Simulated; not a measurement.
# NaI: vibrational heat capacity

NaI, cubic, space group Fm3̄m (No. 225), with a = 6.260 Å. The phonons behind the curve were computed with LDA from force constants that density-functional perturbation theory gave on 4 × 4 × 4 wavevectors (a plane-wave cutoff of 420 eV and 8 × 8 × 8 k-points), at the computed lattice constants.

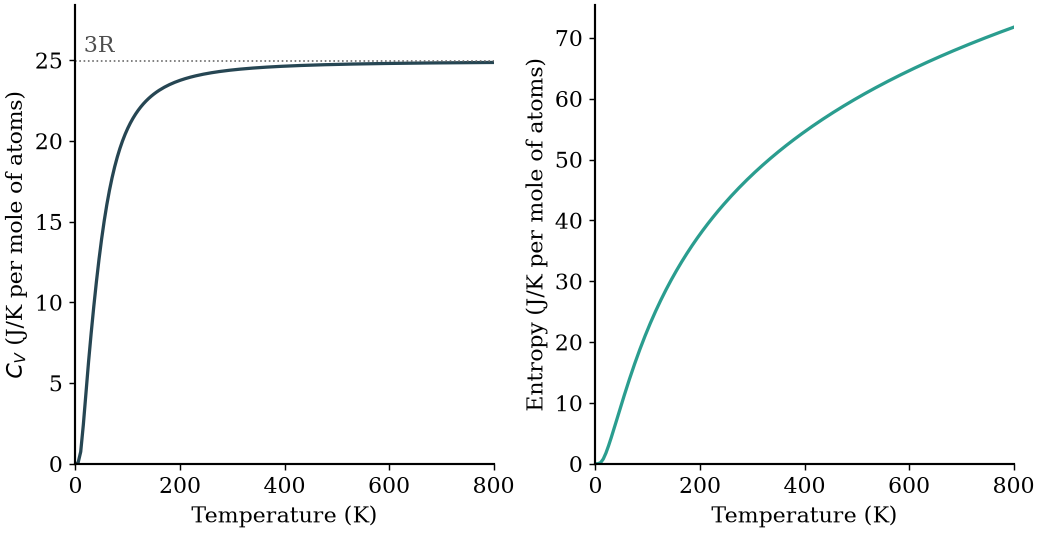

At 300 K the heat capacity is 24.4 J/K per mole of atoms, 98 % of the classical 3R = 24.9. Half of 3R is reached at 44 K and 90 % at 134 K. The highest phonon frequency is 181 cm⁻¹, which corresponds to 260 K: far below that temperature the stiffest modes are hardly excited. The vibrational entropy at 300 K is 47.5 J/K per mole of atoms. All of this is harmonic, at constant volume.

The run (DFPT phonons, LDA, NaI, 2 atoms, k-mesh 8×8×8, cutoff 420 eV, q-mesh 4×4×4) took 96 s on 4 threads of Arm Neoverse V2, shared host.
